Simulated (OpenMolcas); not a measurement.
**Run report: Co³⁺, multiconfigurational calculation**

System: Co³⁺, among 4 point charges of −2.5 e at 2.13 Å, square (D4h), whose field is part of the energies.
Method: state-averaged SS-CASPT2, IPEA shift 0.25, imaginary shift 0.1 hartree, closed shells 3s 3p correlated, active space 6 electrons in the shell 3d, basis ANO-RCC-VDZP, DKH2 scalar Hamiltonian, spin-orbit coupling by RASSI with atomic mean-field integrals (OpenMolcas).

### Input
```
&GATEWAY
Coord
1

Co 0.0 0.0 0.0
Basis=ANO-RCC-VDZP
Group=XYZ
NoMove
AngMom=0.0 0.0 0.0
AMFI
XField
2 Angstrom 0
2.130000 0.000000 0.000000 -2.500000
0.000000 2.130000 0.000000 -2.500000
&SEWARD
&RASSCF
FileOrb=start.orb
Symmetry=1
Spin=5
nActEl=6 0 0
Inactive=3 6
Ras2=5 0
CIRoot=5 5 1
SDav=5
CIMx=300
Iter=120 100
PrWF=0.3
OrbListing=Nothing
MaxOrb=0
>>> COPY $Project.JobIph JOB001
&RASSCF
FileOrb=start.orb
Symmetry=1
Spin=3
nActEl=6 0 0
Inactive=3 6
Ras2=5 0
CIRoot=45 45 1
SDav=45
CIMx=300
Iter=120 100
PrWF=0.3
OrbListing=Nothing
MaxOrb=0
>>> COPY $Project.JobIph JOB002
&RASSCF
FileOrb=start.orb
Symmetry=1
Spin=1
nActEl=6 0 0
Inactive=3 6
Ras2=5 0
CIRoot=50 50 1
SDav=50
CIMx=300
Iter=120 100
PrWF=0.3
OrbListing=Nothing
MaxOrb=0
>>> COPY $Project.JobIph JOB003
&RASSI
NrOfJobIphs=3 5 45 50
1 2 3 4 5
1 2 3 4 5 6 7 8 9 10 11 12 13 14 15 16 17 18 19 20 21 22 23 24 25 26 27
28 29 30 31 32 33 34 35 36 37 38 39 40 41 42 43 44 45
1 2 3 4 5 6 7 8 9 10 11 12 13 14 15 16 17 18 19 20 21 22 23 24 25 26 27
28 29 30 31 32 33 34 35 36 37 38 39 40 41 42 43 44 45 46 47 48 49 50
IphNames
JOB001
JOB002
JOB003
EJob
SpinOrbit
DIPRint=1.0
SOCoupling=1000.0
Subsets=2
Property=9
'ANGMOM' 1 'ANGMOM' 2 'ANGMOM' 3 'MLTPL  1' 1 'MLTPL  1' 2 'MLTPL  1' 3
'AMFI' 1 'AMFI' 2 'AMFI' 3
SOProperty=3
'ANGMOM' 1 'ANGMOM' 2 'ANGMOM' 3
>>> COPY JOB001 $Project.JobIph
&CASPT2
Multistate=5 1 2 3 4 5
NoMult
Frozen=2 3
IPEA=0.25
Imaginary=0.1
MaxIter=60
WThr=0.0 0.3 0.05
PrWF=0.5
NoMix
>>> COPY JOB002 $Project.JobIph
&CASPT2
Multistate=45 1 2 3 4 5 6 7 8 9 10 11 12 13 14 15 16 17 18 19 20 21 22
23 24 25 26 27 28 29 30 31 32 33 34 35 36 37 38 39 40 41 42 43 44 45
NoMult
Frozen=2 3
IPEA=0.25
Imaginary=0.1
MaxIter=60
WThr=0.0 0.3 0.05
PrWF=0.5
NoMix
>>> COPY JOB003 $Project.JobIph
&CASPT2
Multistate=50 1 2 3 4 5 6 7 8 9 10 11 12 13 14 15 16 17 18 19 20 21 22
23 24 25 26 27 28 29 30 31 32 33 34 35 36 37 38 39 40 41 42 43 44 45 46
47 48 49 50
NoMult
Frozen=2 3
IPEA=0.25
Imaginary=0.1
MaxIter=60
WThr=0.0 0.3 0.05
PrWF=0.5
NoMix
```

The file start.orb holds starting orbitals from an earlier step. A driver script formed the levels outside the program, from RASSI's spin-orbit matrix and the CASPT2 energies (for multi-state variants, the effective Hamiltonian), averaged over the components of each term or state. The log and the time are those of the CASPT2 step.

Hardware: 1 CPU thread, shared host.

Command:
```bash
OMP_NUM_THREADS=1 MOLCAS_MEM=1689 MOLCAS_PROJECT=a pymolcas a.inp > a.log  # once for each step of the input, in one work folder
```

### The program's output (extracts)
```
--- CASPT2 ---
Orbital specifications:
      -----------------------

      Symmetry species                           1   2
                                                ag  au
      Frozen orbitals                            2   3
      Inactive orbitals                          1   3
      Active orbitals                            5   0
      Secondary orbitals                         7  13
      Deleted orbitals                           0   0
      Number of basis functions                 15  19
Type of calculation                        SS-CASPT2
      Fock operator                              state-specific
      IPEA shift                                 0.25
      Real shift                                 0.00
      Imaginary shift                            0.10
      The input orbitals will be transformed to quasi-canonical
Reference energy:       -1397.3370035153
      E2 (Non-variational):      -0.3126896190
      Shift correction:          -0.0000877650
      E2 (Variational):          -0.3127773840
      Total energy:           -1397.6497808993
      Residual norm:              0.0000001711
      Reference weight:           0.95557
      Contributions to the CASPT2 correlation energy
      Active & Virtual Only:         -0.0961062879
      One Inactive Excited:          -0.1505759371
      Two Inactive Excited:          -0.0660073941
Reference energy:       -1397.3231210282
      E2 (Non-variational):      -0.3106481577
      Shift correction:          -0.0000867158
      E2 (Variational):          -0.3107348735
      Total energy:           -1397.6338559016
      Residual norm:              0.0000005161
      Reference weight:           0.95615
      Contributions to the CASPT2 correlation energy
      Active & Virtual Only:         -0.0946574895
      One Inactive Excited:          -0.1499939098
      Two Inactive Excited:          -0.0659967583
::    CASPT2 Root  1     Total energy:  -1397.64978090
::    CASPT2 Root  2     Total energy:  -1397.63385590
::    CASPT2 Root  3     Total energy:  -1397.63385590
::    CASPT2 Root  4     Total energy:  -1397.59418007
::    CASPT2 Root  5     Total energy:  -1397.57731459
--- CASPT2 ---
Orbital specifications:
      -----------------------

      Symmetry species                           1   2
                                                ag  au
      Frozen orbitals                            2   3
      Inactive orbitals                          1   3
      Active orbitals                            5   0
      Secondary orbitals                         7  13
      Deleted orbitals                           0   0
      Number of basis functions                 15  19
Type of calculation                        SS-CASPT2
      Fock operator                              state-specific
      IPEA shift                                 0.25
      Real shift                                 0.00
      Imaginary shift                            0.10
      The input orbitals will be transformed to quasi-canonical
Reference energy:       -1397.2147569837
      E2 (Non-variational):      -0.3171108229
      Shift correction:          -0.0000865276
      E2 (Variational):          -0.3171973506
      Total energy:           -1397.5319543342
      Residual norm:              0.0000005233
      Reference weight:           0.95541
      Contributions to the CASPT2 correlation energy
      Active & Virtual Only:         -0.0963202575
      One Inactive Excited:          -0.1565870455
      Two Inactive Excited:          -0.0642035199
Reference energy:       -1397.2135841588
      E2 (Non-variational):      -0.3193961458
      Shift correction:          -0.0000906831
      E2 (Variational):          -0.3194868289
      Total energy:           -1397.5330709877
      Residual norm:              0.0000007927
      Reference weight:           0.95450
      Contributions to the CASPT2 correlation energy
      Active & Virtual Only:         -0.0973865958
      One Inactive Excited:          -0.1584860619
      Two Inactive Excited:          -0.0635234881
::    CASPT2 Root  1     Total energy:  -1397.53195433
::    CASPT2 Root  2     Total energy:  -1397.53307099
::    CASPT2 Root  3     Total energy:  -1397.53307099
::    CASPT2 Root  4     Total energy:  -1397.52731112
::    CASPT2 Root  5     Total energy:  -1397.52842930
::    CASPT2 Root  6     Total energy:  -1397.52492814
::    CASPT2 Root  7     Total energy:  -1397.52492814
::    CASPT2 Root  8     Total energy:  -1397.52177203
::    CASPT2 Root  9     Total energy:  -1397.51419369
::    CASPT2 Root 10     Total energy:  -1397.51419369
::    CASPT2 Root 11     Total energy:  -1397.51718893
::    CASPT2 Root 12     Total energy:  -1397.51989437
::    CASPT2 Root 13     Total energy:  -1397.51884040
::    CASPT2 Root 14     Total energy:  -1397.51884040
::    CASPT2 Root 15     Total energy:  -1397.51903171
::    CASPT2 Root 16     Total energy:  -1397.50809338
::    CASPT2 Root 17     Total energy:  -1397.50990087
::    CASPT2 Root 18     Total energy:  -1397.50990087
::    CASPT2 Root 19     Total energy:  -1397.49930264
::    CASPT2 Root 20     Total energy:  -1397.49804917
::    CASPT2 Root 21     Total energy:  -1397.49804917
::    CASPT2 Root 22     Total energy:  -1397.49321942
::    CASPT2 Root 23     Total energy:  -1397.47892092
::    CASPT2 Root 24     Total energy:  -1397.47892092
::    CASPT2 Root 25     Total energy:  -1397.47290430
::    CASPT2 Root 26     Total energy:  -1397.46272526
::    CASPT2 Root 27     Total energy:  -1397.46272526
::    CASPT2 Root 28     Total energy:  -1397.46244797
::    CASPT2 Root 29     Total energy:  -1397.45933677
::    CASPT2 Root 30     Total energy:  -1397.46008327
--- CASPT2 ---
Orbital specifications:
      -----------------------

      Symmetry species                           1   2
                                                ag  au
      Frozen orbitals                            2   3
      Inactive orbitals                          1   3
      Active orbitals                            5   0
      Secondary orbitals                         7  13
      Deleted orbitals                           0   0
      Number of basis functions                 15  19
Type of calculation                        SS-CASPT2
      Fock operator                              state-specific
      IPEA shift                                 0.25
      Real shift                                 0.00
      Imaginary shift                            0.10
      The input orbitals will be transformed to quasi-canonical
Reference energy:       -1397.1636665453
      E2 (Non-variational):      -0.3193192947
      Shift correction:          -0.0000898963
      E2 (Variational):          -0.3194091910
      Total energy:           -1397.4830757363
      Residual norm:              0.0000004260
      Reference weight:           0.95441
      Contributions to the CASPT2 correlation energy
      Active & Virtual Only:         -0.0957824252
      One Inactive Excited:          -0.1651751091
      Two Inactive Excited:          -0.0583617603
Reference energy:       -1397.1633876200
      E2 (Non-variational):      -0.3195272146
      Shift correction:          -0.0000899993
      E2 (Variational):          -0.3196172139
      Total energy:           -1397.4830048339
      Residual norm:              0.0000004361
      Reference weight:           0.95435
      Contributions to the CASPT2 correlation energy
      Active & Virtual Only:         -0.0957110643
      One Inactive Excited:          -0.1658568441
      Two Inactive Excited:          -0.0579593061
::    CASPT2 Root  1     Total energy:  -1397.48307574
::    CASPT2 Root  2     Total energy:  -1397.48300483
::    CASPT2 Root  3     Total energy:  -1397.47256368
::    CASPT2 Root  4     Total energy:  -1397.47256368
::    CASPT2 Root  5     Total energy:  -1397.47469861
::    CASPT2 Root  6     Total energy:  -1397.46821438
::    CASPT2 Root  7     Total energy:  -1397.46821438
::    CASPT2 Root  8     Total energy:  -1397.46944204
::    CASPT2 Root  9     Total energy:  -1397.46185917
::    CASPT2 Root 10     Total energy:  -1397.45515023
::    CASPT2 Root 11     Total energy:  -1397.46108307
::    CASPT2 Root 12     Total energy:  -1397.45638526
::    CASPT2 Root 13     Total energy:  -1397.45638526
::    CASPT2 Root 14     Total energy:  -1397.45438683
::    CASPT2 Root 15     Total energy:  -1397.45438683
::    CASPT2 Root 16     Total energy:  -1397.45065271
::    CASPT2 Root 17     Total energy:  -1397.45203349
::    CASPT2 Root 18     Total energy:  -1397.43524086
::    CASPT2 Root 19     Total energy:  -1397.43248332
::    CASPT2 Root 20     Total energy:  -1397.43248332
::    CASPT2 Root 21     Total energy:  -1397.43956375
::    CASPT2 Root 22     Total energy:  -1397.43139791
::    CASPT2 Root 23     Total energy:  -1397.45561434
::    CASPT2 Root 24     Total energy:  -1397.43262446
::    CASPT2 Root 25     Total energy:  -1397.44193084
::    CASPT2 Root 26     Total energy:  -1397.41618515
::    CASPT2 Root 27     Total energy:  -1397.41618515
::    CASPT2 Root 28     Total energy:  -1397.41826413
::    CASPT2 Root 29     Total energy:  -1397.41826413
::    CASPT2 Root 30     Total energy:  -1397.38384119
```

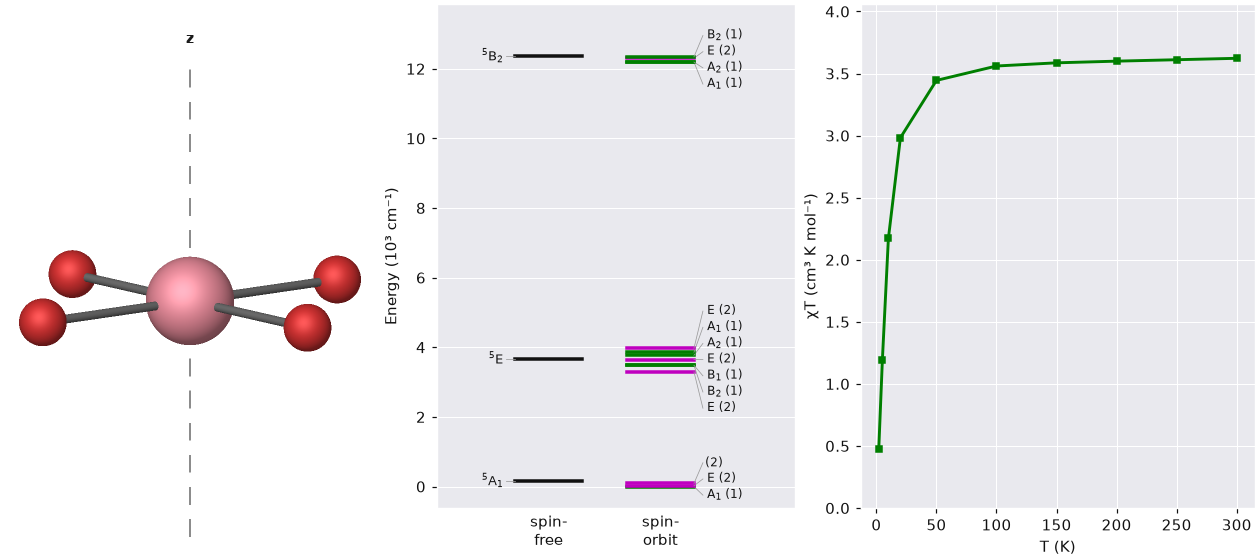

Co³⁺ (3d⁶) among 4 point charges of −2.5 e at 2.13 Å, arranged as: square (D4h), with its levels and susceptibility. Labels give the representation in O, Td, D4 or D3 as the site allows (double group for half-integer spin) where it could be assigned and, in brackets, the degeneracy; spin-free states, where drawn, share the zero of the spin-orbit levels. Powder susceptibility by Van Vleck's formula. The ground level is A₁, non-degenerate, 100 % from states of spin multiplicity 5. The next level lies at 22 cm⁻¹ (E). The lowest spin-free state is ⁵A₁, from the free-ion D term; of the same spin there follow at 3,500 cm⁻¹ (⁵E) and 12,200 cm⁻¹ (⁵B₂) above it. χT is 0.479 cm³ K mol⁻¹ at 2 K and 3.62 at 300 K, an effective moment of 5.38 μB.

### Summary

| quantity | value |
| --- | --- |
| outcome | converged |
| energy of the lowest spin-free term | −1397.64978 hartree |
| energy of the lowest spin-orbit level | −1397.65054 hartree |
| CASPT2 correlation energy | −0.3128 hartree |
| largest spread among components of a term | 0.0 cm⁻¹ |
| lowest reference weight | 0.947 |
| wall time | 7.2 s |

### Notes

Limits: point charges lack covalency, field too small at true ligand charges; small active space favours high spin, ground spin may be wrong.
